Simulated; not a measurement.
**Geometry relaxation, with input and output: CH$_{4}$B$_{2}$S (part 1 of 2)**

CH$_{4}$B$_{2}$S, computed with RKS PBE0-D4/def2-TZVP.

Figures and captions count atoms from 1; the log counts them from 0 in places.

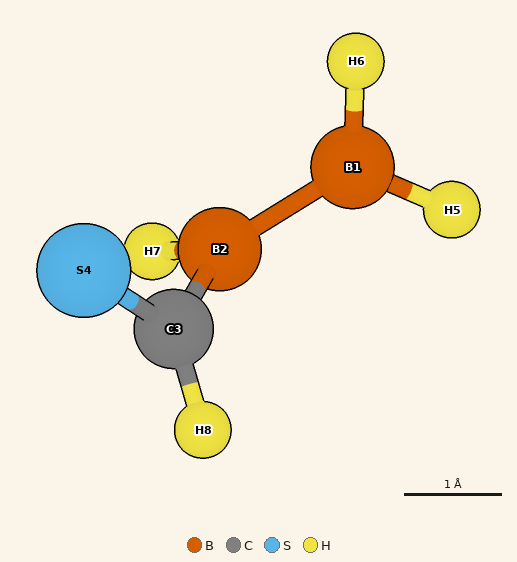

Fig. 1: The input geometry (ball-and-stick view, seen at a tilt; atoms are numbered from 1 in the order of the input).

## The input
```yaml
crystal:
  periodic: [false, false, false]
  atoms:
    - {symbol: B, position_ang: [-0.489290, 1.237620, -0.505200]}
    - {symbol: B, position_ang: [-0.389490, -0.365330, -0.301880]}
    - {symbol: C, position_ang: [0.746450, -0.979920, 0.529240]}
    - {symbol: S, position_ang: [0.662140, -1.201930, 2.143760]}
    - {symbol: H, position_ang: [-0.003700, 1.782250, -1.421410]}
    - {symbol: H, position_ang: [-1.041020, 1.928360, 0.262740]}
    - {symbol: H, position_ang: [-1.161970, -1.125870, -0.749110]}
    - {symbol: H, position_ang: [1.676860, -1.275180, 0.041860]}
basis:
  gaussian: {orbitals: def2-TZVP}
hamiltonian: {xc: pbe0, dispersion: d4}
relax: {f_tol: 0.005, max_steps: 200}
```

Command:
```bash
dft run in.yaml --threads 2 --pin off --events-out ev --progress --plain --max-ram 4352MiB
```

## Log
```
Functional definition: PBE0
  name "PBE0"
  cite "Adamo & Barone, J. Chem. Phys. 110, 6158 (1999) doi:10.1063/1.478522"
  cite "Perdew, Burke & Ernzerhof, Phys. Rev. Lett. 77, 3865 (1996) doi:10.1103/PhysRevLett.77.3865"
  parent pbe
  parameter a = 0.25
  parameter kappa = 0.804
  parameter beta = 0.06672455060314922
  exchange = (1 - a)*pbe_x(kappa = kappa, mu = beta*pi^2/3) + a*exact_x
  correlation = pbe_c(beta = beta)
965 factors; their error is unknown
mean field evaluation 1: about -13275.6429 eV, gradient 4.7e1 eV
mean field evaluation 2: about -13266.3368 eV, gradient 7.1e1 eV
mean field evaluation 4: about -13281.6209 eV, gradient 2.9e0 eV
mean field evaluation 8: about -13281.6428 eV, gradient 5.8e-2 eV
mean field evaluation 16: about -13281.6559 eV, gradient 7.1e-5 eV
mean field -13281.65589852 eV, -488.0918516408 hartree, gradient 2.9e-5 eV, S^2 0.000000; 0 other end points of the search recorded, 0 dependent functions left out
the calculation of the forces begins
reference -13281.65593086 eV, -488.0918528293 hartree; 18, 18 occupied and 136, 136 virtual orbitals, 965 factors
relax step   1: F+E_penalty+E_count = -13281.78234872 eV  Δ(F+E_penalty+E_count) = +0.000e0 eV  max|allowed force component| = 6.051e-1 eV/Å  Δτ_max = 0.0000 Å  (29 SCF iters, accepted)
these checks for a lower state are left out or cut short: starts, cluster_reference, orbital_swaps, neighbouring_geometries, increment
965 factors; their error is unknown
mean field -13281.69632898 eV, -488.0933374331 hartree, gradient 8.8e-6 eV, S^2 0.000000; 0 other end points of the search recorded, 0 dependent functions left out
[... from here on the field's lines of each further geometry are left out, up to the last ...]
relax step   2: F+E_penalty+E_count = -13281.82257027 eV  Δ(F+E_penalty+E_count) = -4.022e-2 eV  max|allowed force component| = 4.805e-1 eV/Å  Δτ_max = 0.0398 Å  (34 SCF iters, accepted)
relax step   3: F+E_penalty+E_count = -13281.83315125 eV  Δ(F+E_penalty+E_count) = -1.058e-2 eV  max|allowed force component| = 4.198e-1 eV/Å  Δτ_max = 0.0485 Å  (33 SCF iters, accepted)
relax step   4: F+E_penalty+E_count = -13281.84913076 eV  Δ(F+E_penalty+E_count) = -1.598e-2 eV  max|allowed force component| = 2.663e-1 eV/Å  Δτ_max = 0.0458 Å  (33 SCF iters, accepted)
relax step   5: F+E_penalty+E_count = -13281.87294351 eV  Δ(F+E_penalty+E_count) = -2.381e-2 eV  max|allowed force component| = 2.254e-1 eV/Å  Δτ_max = 0.1216 Å  (32 SCF iters, accepted)
relax step   6: F+E_penalty+E_count = -13281.88384615 eV  Δ(F+E_penalty+E_count) = -1.090e-2 eV  max|allowed force component| = 3.988e-1 eV/Å  Δτ_max = 0.1037 Å  (33 SCF iters, accepted)
relax step   7: F+E_penalty+E_count = -13281.89368821 eV  Δ(F+E_penalty+E_count) = -9.842e-3 eV  max|allowed force component| = 4.583e-1 eV/Å  Δτ_max = 0.1997 Å  (32 SCF iters, accepted)
relax step   8: F+E_penalty+E_count = -13281.89917365 eV  Δ(F+E_penalty+E_count) = -5.485e-3 eV  max|allowed force component| = 2.752e-1 eV/Å  Δτ_max = 0.0823 Å  (33 SCF iters, accepted)
relax step   9: F+E_penalty+E_count = -13281.89259170 eV  Δ(F+E_penalty+E_count) = +6.582e-3 eV  max|allowed force component| = 5.346e-1 eV/Å  Δτ_max = 0.0651 Å  (33 SCF iters, rejected (line search))
relax step  10: F+E_penalty+E_count = -13281.90829141 eV  Δ(F+E_penalty+E_count) = -9.118e-3 eV  max|allowed force component| = 3.974e-2 eV/Å  Δτ_max = 0.0324 Å  (32 SCF iters, accepted)
relax step  11: F+E_penalty+E_count = -13281.90962941 eV  Δ(F+E_penalty+E_count) = -1.338e-3 eV  max|allowed force component| = 2.608e-2 eV/Å  Δτ_max = 0.0331 Å  (32 SCF iters, accepted)
relax step  12: F+E_penalty+E_count = -13281.90997688 eV  Δ(F+E_penalty+E_count) = -3.475e-4 eV  max|allowed force component| = 2.834e-2 eV/Å  Δτ_max = 0.0192 Å  (34 SCF iters, accepted)
relax step  13: F+E_penalty+E_count = -13281.91013936 eV  Δ(F+E_penalty+E_count) = -1.625e-4 eV  max|allowed force component| = 1.489e-2 eV/Å  Δτ_max = 0.0063 Å  (34 SCF iters, accepted)
relax step  14: F+E_penalty+E_count = -13281.91020173 eV  Δ(F+E_penalty+E_count) = -6.237e-5 eV  max|allowed force component| = 1.518e-2 eV/Å  Δτ_max = 0.0068 Å  (35 SCF iters, accepted)
relax step  15: F+E_penalty+E_count = -13281.91024270 eV  Δ(F+E_penalty+E_count) = -4.097e-5 eV  max|allowed force component| = 1.581e-2 eV/Å  Δτ_max = 0.0091 Å  (35 SCF iters, accepted)
relax step  16: F+E_penalty+E_count = -13281.91024635 eV  Δ(F+E_penalty+E_count) = -3.654e-6 eV  max|allowed force component| = 8.815e-3 eV/Å  Δτ_max = 0.0030 Å  (35 SCF iters, accepted)
relax step  17: F+E_penalty+E_count = -13281.91025645 eV  Δ(F+E_penalty+E_count) = -1.010e-5 eV  max|allowed force component| = 6.227e-3 eV/Å  Δτ_max = 0.0019 Å  (35 SCF iters, accepted)
relax step  18: F+E_penalty+E_count = -13281.91025654 eV  Δ(F+E_penalty+E_count) = -8.362e-8 eV  max|allowed force component| = 6.442e-3 eV/Å  Δτ_max = 0.0002 Å  (35 SCF iters, accepted)
relax step  19: F+E_penalty+E_count = -13281.91025612 eV  Δ(F+E_penalty+E_count) = +4.138e-7 eV  max|allowed force component| = 7.157e-3 eV/Å  Δτ_max = 0.0016 Å  (35 SCF iters, rejected (line search))
the calculation of the forces begins
reference -13281.77852029 eV, -488.0963579080 hartree; 18, 18 occupied and 136, 136 virtual orbitals, 965 factors
relax step  20: F+E_penalty+E_count = -13281.91025990 eV  Δ(F+E_penalty+E_count) = -3.366e-6 eV  max|allowed force component| = 2.000e-3 eV/Å  Δτ_max = 0.0008 Å  (35 SCF iters, accepted)
965 factors; their error is unknown
mean field evaluation 160: about -13258.5672 eV, gradient 8.8e1 eV
```

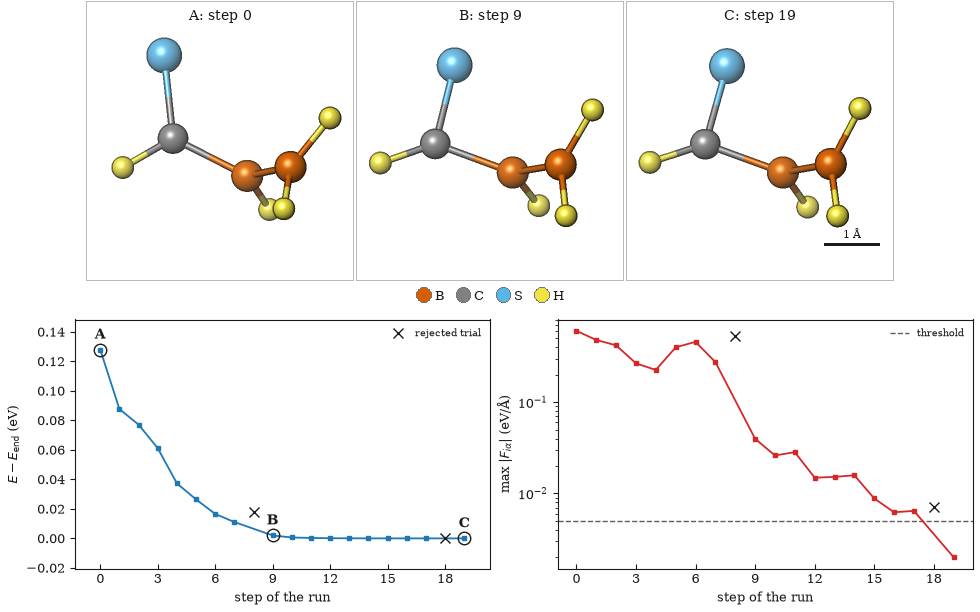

Fig. 2: Frames of the relaxation (ball-and-stick view, seen at a tilt) above the curves, on which the letters mark them (the first geometry is step 0 here and step 1 in the log).

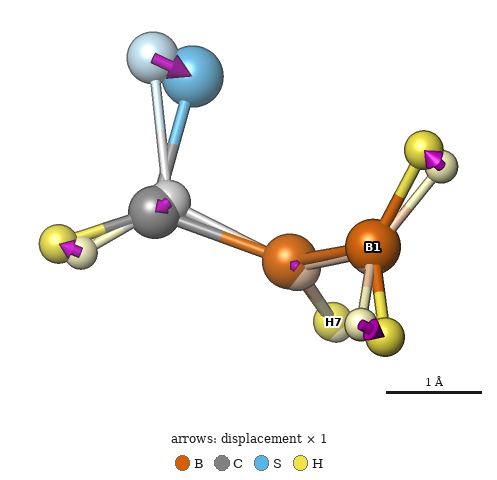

Fig. 3: Start (faint) and end (solid) with the displacements as pink arrows, at true length (ball-and-stick view, seen at a tilt). The two geometries are laid on each other by the best rigid fit. S4 moves most after the best rigid fit: 0.46 Å. Largest moves by element: S 0.46 Å, H 0.33 Å, C 0.18 Å, B 0.10 Å. Among the contacts that change: B1–B2 1.619 → 1.658 Å, B1–H5 1.171 → 1.201 Å, B2–C3 1.536 → 1.521 Å, C3–S4 1.632 → 1.622 Å. Among the angles that change: B2–C3–S4 123.5° → 96.5°, B2–C3–H8 119.8° → 138.1°, S4–C3–H8 116.7° → 125.3°. The energy falls by 0.128 eV in 19 geometry steps. Largest force component: 0.61 eV/Å at the start, 0.002 eV/Å at the end. The line search rejected the trial steps at points 8, 18 (counted from 0) and went back. (Atoms are counted from 1 in the order of the input.)

```
mean field -13281.77848869 eV, -488.0963567464 hartree, gradient 9.4e-6 eV, S^2 0.000000; 1 other end points of the search recorded, 0 dependent functions left out
the calculation of the forces begins
reference -13281.77852029 eV, -488.0963579080 hartree; 18, 18 occupied and 136, 136 virtual orbitals, 965 factors
Total energy: -13281.91029151 eV, -488.1012004108 hartree
Atom 0 at    -0.488316     1.252458    -0.448651 Å, force     0.000322     0.001856     0.000380 eV/Å
Atom 1 at    -0.318617    -0.383030    -0.235698 Å, force    -0.000010    -0.002000     0.000311 eV/Å
Atom 2 at     0.892604    -1.020169     0.428662 Å, force     0.001053    -0.001052    -0.001971 eV/Å
Atom 3 at     0.261588    -1.104404     1.920265 Å, force    -0.000269     0.000343     0.000931 eV/Å
Atom 4 at    -0.294309     1.726442    -1.534899 Å, force    -0.000107     0.000083    -0.000171 eV/Å
Atom 5 at    -0.810633     2.003253     0.426125 Å, force    -0.000107    -0.000785    -0.000400 eV/Å
Atom 6 at    -1.135354    -1.131225    -0.705767 Å, force     0.000555     0.000629     0.000334 eV/Å
Atom 7 at     1.893017    -1.343325     0.149963 Å, force    -0.001435     0.000926     0.000586 eV/Å
Dipole moment:     0.242931    -0.082618    -0.140961 e Å
```

## Trajectory as extended XYZ (Å, eV, eV/Å), 20 frames, from step=1 to step=20
```
8
Properties=species:S:1:pos:R:3:forces:R:3 step=1 energy=-13281.78235
B    -0.4893    1.2376   -0.5052   -0.0274  -0.1526  -0.0244
B    -0.3895   -0.3653   -0.3019    0.3776  -0.0452   0.6051
C     0.7464   -0.9799    0.5292    0.3079  -0.1166   0.5398
S     0.6621   -1.2019    2.1438   -0.2261   0.1562  -0.4646
H    -0.0037    1.7822   -1.4214    0.3096   0.2600  -0.5688
H    -1.0410    1.9284    0.2627   -0.3273   0.3218   0.4833
H    -1.1620   -1.1259   -0.7491   -0.4956  -0.3912  -0.3567
H     1.6769   -1.2752    0.0419    0.0814  -0.0324  -0.2136
8
Properties=species:S:1:pos:R:3:forces:R:3 step=2 energy=-13281.82257
B    -0.4978    1.2488   -0.5051   -0.0672   0.0220   0.0757
B    -0.3886   -0.3636   -0.2731    0.2686   0.0388   0.1558
C     0.7723   -0.9608    0.5387    0.1063  -0.4805   0.1851
S     0.6517   -1.2067    2.1421   -0.1319   0.2208  -0.2548
H    -0.0006    1.7850   -1.4447    0.0747   0.0442  -0.1704
H    -1.0607    1.9460    0.2767   -0.0975   0.1220   0.1264
H    -1.1542   -1.1354   -0.7652   -0.1498  -0.1135  -0.0594
H     1.6778   -1.3133    0.0305   -0.0032   0.1461  -0.0586
8
Properties=species:S:1:pos:R:3:forces:R:3 step=3 energy=-13281.83315
B    -0.4947    1.2487   -0.4947   -0.0205   0.1066   0.0872
B    -0.3914   -0.3781   -0.2682    0.0225  -0.2156  -0.1130
C     0.7644   -1.0076    0.5285    0.4198   0.1426   0.0552
S     0.6438   -1.1592    2.1417   -0.1658  -0.0006  -0.2138
H     0.0086    1.7817   -1.4526   -0.0985  -0.0915   0.1288
H    -1.0607    1.9502    0.3040    0.0759  -0.0691  -0.1370
H    -1.1756   -1.1393   -0.7886    0.0376   0.1437   0.1323
H     1.7055   -1.2965    0.0300   -0.2711  -0.0162   0.0603
8
Properties=species:S:1:pos:R:3:forces:R:3 step=4 energy=-13281.84913
B    -0.4922    1.2458   -0.4863   -0.0391   0.0798   0.0599
B    -0.3778   -0.3819   -0.2688   -0.0726  -0.1051  -0.1125
C     0.7821   -1.0051    0.5171    0.2663   0.0925  -0.0653
S     0.6085   -1.1367    2.1229   -0.1308  -0.0152  -0.0357
H    -0.0065    1.7779   -1.4516   -0.0762  -0.0648   0.0916
H    -1.0542    1.9459    0.3139    0.0744  -0.0538  -0.1024
H    -1.1768   -1.1343   -0.7786    0.0633   0.1126   0.1207
H     1.7169   -1.3117    0.0314   -0.0853  -0.0458   0.0437
```

Time and hardware: the PBE0-D4/def2-TZVP relaxation behind this (8 atoms in its input) needed 61 s on 2 threads of Arm Neoverse V1. The host was shared, so the time is rough. The program was a development build.
